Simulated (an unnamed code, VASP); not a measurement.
# CdSe (Cadmoselite): VASP beside the unnamed code, part 3 of 3

One calculation is typed for both programs; each brings its own data sets. How far apart do they land?  Valence electrons are named where the data sets of a main pair hold unlike numbers.

VASP 6.6.1 and the unnamed code.

So far. Step 4 (Comparison): The forces differ by 4.3 meV/Å r.m.s., which is 2.6 % of the r.m.s. force of 0.167 eV/Å (both taken over all components). Among the levels compared at these points, filled levels agree within 2 meV and empty ones within 18 meV.

The database entry behind the starting cell differs from later determinations by our own check (inner coordinate of an old entry), so it need not match the best structure at ambient conditions.

## 6. VASP: band structure, HSE06, spin-orbit coupling

Level of this step: HSE06, spin-orbit coupling; plane waves and PAW (Cd, Se) (VASP).

The same cell, functional, mesh and smearing now go to VASP, with its own data sets.

The run reads the wave functions of an earlier VASP run, which isn't shown here.

Contents of INCAR:

```
SYSTEM = CdSe
PREC = Accurate
ENCUT = 400
EDIFF = 1E-06
NELM = 100
ISMEAR = 0
SIGMA = 0.02
LREAL = .FALSE.
ALGO = Normal
LHFCALC = .TRUE.
AEXX = 0.25
GGA = PE
HFSCREEN = 0.2
LASPH = .TRUE.
LNONCOLLINEAR = .TRUE.
MAGMOM = 0 0 0 0 0 0 0 0 0 0 0 0
NBANDS = 48
GGA_COMPAT = .FALSE.
LSORBIT = .TRUE.
PRECFOCK = Fast
LORBIT = 11
LWAVE = .FALSE.
LCHARG = .FALSE.
KPAR = 4
```

Contents of POSCAR:

```
CdSe
1.0
    4.3000000000      0.0000000000      0.0000000000
   -2.1500000000      3.7239092363      0.0000000000
    0.0000000000      0.0000000000      7.0200000000
Cd Se
2 2
Direct
    0.3333333333      0.6666666667      0.0000000000
    0.6666666667      0.3333333333      0.5000000000
    0.3333333333      0.6666666667      0.3850000000
    0.6666666667      0.3333333333      0.8850000000
```

Contents of KPOINTS:

```
Automatic mesh
0
Gamma
4 4 2
0 0 0
```

Contents of KPOINTS_OPT:

```
Line mode
6
Line-mode
Reciprocal
  0.00000000   0.00000000   0.00000000 GAMMA
  0.50000000   0.00000000   0.00000000 M

  0.50000000   0.00000000   0.00000000 M
  0.33333333   0.33333333   0.00000000 K

  0.33333333   0.33333333   0.00000000 K
  0.00000000   0.00000000   0.00000000 GAMMA

  0.00000000   0.00000000   0.00000000 GAMMA
  0.00000000   0.00000000   0.50000000 A

  0.00000000   0.00000000   0.50000000 A
  0.50000000   0.00000000   0.50000000 L

  0.50000000   0.00000000   0.50000000 L
  0.33333333   0.33333333   0.50000000 H

  0.33333333   0.33333333   0.50000000 H
  0.00000000   0.00000000   0.50000000 A

  0.50000000   0.00000000   0.50000000 L
  0.50000000   0.00000000   0.00000000 M

  0.33333333   0.33333333   0.00000000 K
  0.33333333   0.33333333   0.50000000 H
```

The projector-augmented-wave data sets are Cd and Se (PBE family, release 64).

Run with:

```console
> mpirun -np 8 vasp_ncl
```

Numbers of over 12 decimals in the logs are rounded to 6 here.

Log:

```text
[banner, memory and clock lines left out]
running    8 mpi-ranks, on    1 nodes
[...]
[... a notice as in an earlier step ...]

 LDA part: xc-table for (Slater+PW92), standard interpolation
 found WAVECAR, reading the header
 POSCAR, INCAR and KPOINTS ok, starting setup
[...]
reading WAVECAR
 the WAVECAR file was read successfully
 initial charge from wavefunction
 entering main loop
       N       E                     dE             d eps       ncg     rms          rms(c)
DAV:   1    -0.137328368631E+02   -0.13733E+02   -0.10004E+00   776   0.812E+00    0.302E+00
DAV:   2    -0.137428451403E+02   -0.10008E-01   -0.95150E-02   832   0.324E+00    0.178E+00
DAV:   3    -0.137402318163E+02    0.26133E-02   -0.68427E-03   848   0.842E-01    0.108E+00
DAV:   4    -0.137395106052E+02    0.72121E-03   -0.82708E-04   872   0.247E-01    0.640E-01
[...]
DAV:   8    -0.137392311724E+02    0.68304E-05   -0.29900E-06   720   0.123E-02    0.710E-02
DAV:   9    -0.137392291937E+02    0.19787E-05   -0.12203E-06   656   0.757E-03    0.406E-02
DAV:  10    -0.137392287064E+02    0.48731E-06   -0.47939E-07   560   0.479E-03
   1 F= -.13739229E+02 E0= -.13739229E+02  d E =-.801693E-24  mag=    -0.0000     0.0000    -0.0000
 Start KPOINTS_OPT (optional k-point list driver)
k-point batch [1-8\54]
       N       E                     dE             ncg
DAV:   1     0.362766983160E+03   -0.37349E+04      768
DAV:   2    -0.177297060111E+04   -0.21357E+04      840
DAV:   3    -0.193278529755E+04   -0.15981E+03      864
DAV:   4    -0.193687046882E+04   -0.40852E+01      864
DAV:   5    -0.193691512136E+04   -0.44653E-01      848
DAV:   6    -0.193691578140E+04   -0.66004E-03      872
DAV:   7    -0.193691579332E+04   -0.11920E-04      712
DAV:   8    -0.193691579362E+04   -0.29913E-06      592
[...]
k-point batch [49-54\54]
       N       E                     dE             ncg
DAV:   1     0.191632865007E+04   -0.56699E+04      576
DAV:   2     0.343469464425E+03   -0.15729E+04      624
DAV:   3     0.237685682489E+03   -0.10578E+03      704
DAV:   4     0.235364153292E+03   -0.23215E+01      648
DAV:   5     0.235345772867E+03   -0.18380E-01      640
DAV:   6     0.235345600262E+03   -0.17260E-03      648
DAV:   7     0.235345598536E+03   -0.17266E-05      528
DAV:   8     0.235345598503E+03   -0.33173E-07      440
```

Hardware: 8 MPI ranks of Intel Xeon 6975P-C (Granite Rapids), shared host.

OUTCAR, selected parts (step 6):

```text
 POSITION                                       TOTAL-FORCE (eV/Angst)
 -----------------------------------------------------------------------------------
     -0.00000      2.48261      0.00000         0.000000     -0.000000      0.297893
      2.15000      1.24130      3.51000         0.000000     -0.000000      0.297893
     -0.00000      2.48261      2.70270        -0.000000      0.000000     -0.297893
      2.15000      1.24130      6.21270         0.000000     -0.000000     -0.297893
 -----------------------------------------------------------------------------------
    total drift:                               -0.000000      0.000000      0.000029

  FREE ENERGIE OF THE ION-ELECTRON SYSTEM (eV)
  ---------------------------------------------------
  free  energy   TOTEN  =       -13.7392287064 eV

  energy  without entropy=      -13.7392287064  energy(sigma->0) =      -13.73922871

 magnetization (x)
# of ion       s       p       d       tot
------------------------------------------
    1        0.000   0.000   0.000   0.000
    2        0.000   0.000  -0.000   0.000
    3       -0.000   0.000   0.000   0.000
    4        0.000  -0.000   0.000  -0.000
--------------------------------------------------
tot          0.000   0.000  -0.000   0.000

 magnetization (y)
# of ion       s       p       d       tot
------------------------------------------
    1        0.000   0.000   0.000   0.000
    2        0.000   0.000   0.000   0.000
    3        0.000   0.000  -0.000  -0.000
    4        0.000   0.000  -0.000  -0.000
--------------------------------------------------
tot          0.000   0.000  -0.000   0.000

 magnetization (z)
# of ion       s       p       d       tot
------------------------------------------
    1       -0.000   0.000   0.000  -0.000
    2       -0.000  -0.000  -0.000  -0.000
    3        0.000   0.000   0.000   0.000
    4       -0.000  -0.000  -0.000  -0.000
--------------------------------------------------
tot         -0.000   0.000   0.000  -0.000

[... 1 part as in an earlier step ...]

[... 2 further parts left out ...]
[key lines of the parts left out:]
E-fermi :   0.6043
```

## 7. Side by side

What differs besides the data sets and the points named for the pairs above, as far as they apply: spin-orbit coupling enters by fully relativistic files in the unnamed code and inside the spheres in VASP; the data sets hold 72 valence electrons in the unnamed code (on its fully relativistic PAW (standard-fr) files) and 36 in VASP. Total energies have different zeros and are not compared.

Both answers:

```
                     quantity  unnamed  VASP  difference
gap over the path points (eV)   1.539  1.542      -0.004
```

Forces (eV/Å; atoms numbered as in POSCAR):

```
atom       unnamed x, y, z          VASP x, y, z
 Cd1   0.000, 0.000, 0.291   0.000, 0.000, 0.298
 Cd2   0.000, 0.000, 0.291   0.000, 0.000, 0.298
 Se3  0.000, 0.000, -0.291  0.000, 0.000, -0.298
 Se4  0.000, 0.000, -0.291  0.000, 0.000, -0.298
```

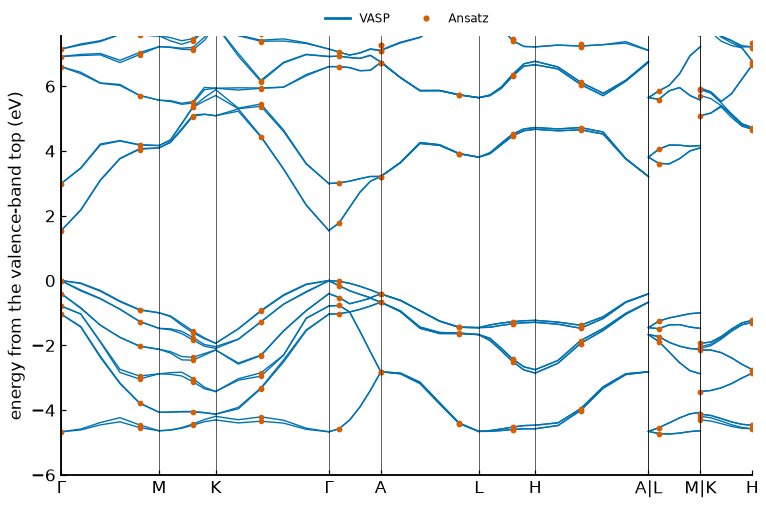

Bands from VASP (lines) and levels from the unnamed code (dots). Dots without a line are higher empty bands that the VASP plot leaves out.

Levels at points of the path, from each program's valence-band top (eV; 8 filled, then empty):

```
k (reciprocal lattice)                                                                        unnamed                                                                           VASP
     0.000 0.000 0.000    -0.79 -0.79 -0.41 -0.41 -0.01 -0.01 0.00 0.00 1.54 1.54 2.99 2.99 6.58 6.58    -0.79 -0.79 -0.41 -0.41 -0.01 -0.01 0.00 0.00 1.54 1.54 3.00 3.00 6.60 6.60
     0.400 0.000 0.000  -3.04 -2.95 -2.03 -2.03 -1.27 -1.27 -0.91 -0.90 4.04 4.06 4.18 4.19 5.70 5.71  -3.04 -2.95 -2.03 -2.02 -1.26 -1.26 -0.91 -0.90 4.05 4.07 4.18 4.20 5.71 5.72
     0.400 0.200 0.000  -3.13 -3.03 -2.46 -2.38 -1.85 -1.77 -1.62 -1.56 5.06 5.09 5.35 5.36 5.47 5.51  -3.12 -3.02 -2.46 -2.37 -1.84 -1.76 -1.62 -1.56 5.08 5.11 5.36 5.37 5.48 5.52
     0.200 0.200 0.000  -2.96 -2.85 -2.32 -2.31 -1.28 -1.28 -0.94 -0.92 4.42 4.44 5.37 5.44 5.92 5.93  -2.95 -2.85 -2.31 -2.30 -1.27 -1.27 -0.94 -0.92 4.43 4.45 5.38 5.45 5.94 5.95
     0.000 0.000 0.100  -0.77 -0.77 -0.53 -0.53 -0.16 -0.16 -0.03 -0.03 1.78 1.78 3.01 3.01 6.58 6.58  -0.77 -0.77 -0.52 -0.52 -0.16 -0.16 -0.03 -0.03 1.78 1.78 3.01 3.01 6.60 6.60
     0.000 0.000 0.500  -0.67 -0.67 -0.67 -0.67 -0.41 -0.41 -0.41 -0.41 3.21 3.21 3.21 3.21 6.71 6.71  -0.67 -0.67 -0.67 -0.67 -0.41 -0.41 -0.41 -0.41 3.21 3.21 3.21 3.21 6.74 6.74
     0.400 0.000 0.500  -1.64 -1.64 -1.63 -1.63 -1.45 -1.45 -1.44 -1.44 3.90 3.90 3.91 3.91 5.72 5.72  -1.64 -1.64 -1.62 -1.62 -1.44 -1.44 -1.44 -1.44 3.91 3.91 3.92 3.92 5.73 5.73
     0.400 0.200 0.500  -2.51 -2.51 -2.43 -2.43 -1.34 -1.34 -1.27 -1.27 4.46 4.46 4.51 4.51 6.30 6.30  -2.50 -2.50 -2.42 -2.42 -1.34 -1.34 -1.27 -1.27 4.46 4.46 4.52 4.52 6.31 6.31
     0.200 0.200 0.500  -1.95 -1.95 -1.86 -1.86 -1.48 -1.48 -1.38 -1.38 4.64 4.64 4.71 4.71 6.04 6.04  -1.94 -1.94 -1.85 -1.85 -1.47 -1.47 -1.38 -1.38 4.65 4.65 4.72 4.72 6.05 6.05
     0.500 0.000 0.400  -1.89 -1.89 -1.73 -1.73 -1.49 -1.49 -1.25 -1.25 3.61 3.61 4.05 4.05 5.59 5.59  -1.88 -1.88 -1.73 -1.73 -1.49 -1.49 -1.25 -1.25 3.62 3.62 4.06 4.06 5.60 5.60
```

The forces differ by 4.1 meV/Å r.m.s., which is 2.4 % of the r.m.s. force of 0.172 eV/Å (both taken over all components). Among the levels compared at these points, filled levels agree within 9 meV and empty ones within 32 meV.

## 8. Results

```yaml
largest_difference_of_a_filled_level_at_the_path_points_band_structure_hsesol: 2.5 meV
largest_difference_of_a_filled_level_at_the_path_points_band_structure_hse06_spin_orbit_coupling: 8.6 meV
```

In words: The largest difference of a filled level at the path points is 8.6 meV (band structure, HSE06, spin-orbit coupling), within the 80 meV picked in this series as the mark of a large difference. The data sets hold unlike numbers of valence electrons (72 in the unnamed code and 36 in VASP), so part of the differences comes from the potentials. How closely two codes agree says nothing of how well the functional describes the real material.

[Lines on the potential files, build, host, timing and source positions are cut from VASP's logs without a mark.]

[Logs are printed without paths, hosts, clocks, repeated set-up lines and the standing remarks that a program may print on its own settings, such as how far it seeks lower states.]

[Hosts, paths, dates, database ids (printed as entryN), source tags and the programs' standing remarks are cut or masked in the printed files.]
